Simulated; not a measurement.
**Run report: C3H4F4O (charge −2), single-point calculation**

- system: C3H4F4O, charge −2
- method: RHF, mp2/aug-cc-pVDZ

Some settings of this run were made unusual or wrong on purpose. The geometry comes from this level: PBE0-D4/def2-TZVP.

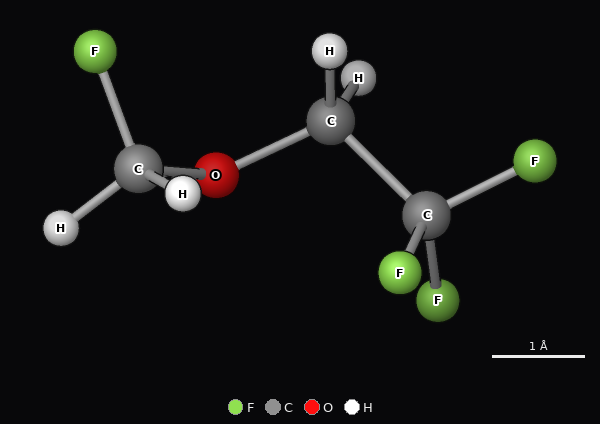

*The input geometry (ball-and-stick view, seen at a tilt).*

Input file
```yaml
crystal:
  periodic: [false, false, false]
  atoms:
    - {symbol: F, position_ang: [1.922352, -0.685582, 1.578390]}
    - {symbol: C, position_ang: [1.556374, 0.323613, 0.714845]}
    - {symbol: O, position_ang: [0.982209, -0.201184, -0.418760]}
    - {symbol: C, position_ang: [-0.309399, -0.723417, -0.250252]}
    - {symbol: C, position_ang: [-1.364184, 0.271683, -0.689857]}
    - {symbol: F, position_ang: [-1.320854, 1.397806, 0.035680]}
    - {symbol: F, position_ang: [-1.224301, 0.616689, -1.969007]}
    - {symbol: F, position_ang: [-2.581166, -0.263561, -0.537394]}
    - {symbol: H, position_ang: [0.875802, 0.980848, 1.265515]}
    - {symbol: H, position_ang: [2.459478, 0.846701, 0.399323]}
    - {symbol: H, position_ang: [-0.407464, -1.609362, -0.879743]}
    - {symbol: H, position_ang: [-0.511947, -1.009431, 0.785261]}
basis:
  gaussian: {orbitals: aug-cc-pVDZ}
total_charge: -2
hamiltonian: {xc: {name: HF}}
correlation: {method: mp2}
output: {forces: true}
```

Hardware: 4 threads of AMD EPYC, 15 GiB of memory available, shared host.

Launched with:
```bash
dft run in.yaml --threads 4 --pin off --events-out ev --progress --plain --max-ram 11315MiB
```

Output
```
Functional definition: HF
  name "HF"
  cite "Fock, Z. Phys. 61, 126 (1930) doi:10.1007/BF01340294"
  parent pbe
  exchange = exact_x
  correlation = 0
2107 factors; integrals over basis functions are off by at most 4.9e-4 eV
mean field evaluation 1: about -16000.6704 eV, gradient 6.0e1 eV
mean field evaluation 2: about -16001.5657 eV, gradient 6.0e1 eV
mean field evaluation 4: about -16011.2366 eV, gradient 9.6e0 eV
mean field evaluation 8: about -16012.4390 eV, gradient 1.7e0 eV
mean field evaluation 16: about -16012.5525 eV, gradient 1.0e-4 eV
mean field evaluation 32: about -16012.0585 eV, gradient 3.4e-1 eV
mean field evaluation 64: about -15999.7192 eV, gradient 6.0e1 eV
mean field -16012.55248465 eV, -588.4504501128 hartree, gradient 2.9e-6 eV, S^2 0.000000; 4 other end points of the search recorded, 0 dependent functions left out; unrestricted orbitals would lower it
mean field evaluation 96: about -16013.2200 eV, gradient 1.2e0 eV
8 core orbitals not correlated: weight in the atoms' cores, before any rotation towards them, 1.000 or more for the frozen orbitals, at most 0.000 for the correlated occupied ones
reference -16012.55248465 eV, -588.4504501128 hartree; 26, 26 occupied and 186, 186 virtual orbitals, 2107 factors
second order -39.52608174 eV of doubles, -0.00000000 eV of singles
the calculation of the forces begins
Total energy: -16052.07856639 eV, -589.9030068250 hartree
Atom 0 at     1.922352    -0.685582     1.578390 Å, force     0.334892    -0.850212     0.742291 eV/Å
Atom 1 at     1.556374     0.323613     0.714845 Å, force    -0.129470     0.808413    -0.116117 eV/Å
Atom 2 at     0.982209    -0.201184    -0.418760 Å, force     0.333365     0.010425    -0.828753 eV/Å
Atom 3 at    -0.309399    -0.723417    -0.250252 Å, force    -0.331101    -0.048256     0.005844 eV/Å
Atom 4 at    -1.364184     0.271683    -0.689857 Å, force     0.887261    -0.759565     0.547847 eV/Å
Atom 5 at    -1.320854     1.397806     0.035680 Å, force    -0.012851     0.976249     0.539177 eV/Å
Atom 6 at    -1.224301     0.616689    -1.969007 Å, force     0.065159     0.367160    -1.186568 eV/Å
Atom 7 at    -2.581166    -0.263561    -0.537394 Å, force    -1.092318    -0.389230     0.077853 eV/Å
Atom 8 at     0.875802     0.980848     1.265515 Å, force    -0.104998     0.197886     0.147869 eV/Å
Atom 9 at     2.459478     0.846701     0.399323 Å, force     0.289477     0.224407    -0.026235 eV/Å
Atom 10 at    -0.407464    -1.609362    -0.879743 Å, force    -0.118289    -0.423258    -0.200295 eV/Å
Atom 11 at    -0.511947    -1.009431     0.785261 Å, force    -0.121127    -0.114018     0.297087 eV/Å
Dipole moment:    -1.501466     0.625713    -0.405524 e Å
```

What the run reported

| quantity | value |
| --- | --- |
| outcome | converged |
| total energy | −16052.0786 eV |
| mean-field energy | −16012.5525 eV |
| SCF solution under orbital rotations | stable within restricted orbitals |
| largest force (length of the vector) | 1.290 eV/Å |
| wall time | 10 s (CPU time 37 s) |
| peak memory | 0.88 GiB |

What went wrong

A setting was made wrong on purpose: charge. The run converged all the same; its numbers are those of the faulty input and shouldn't be used.
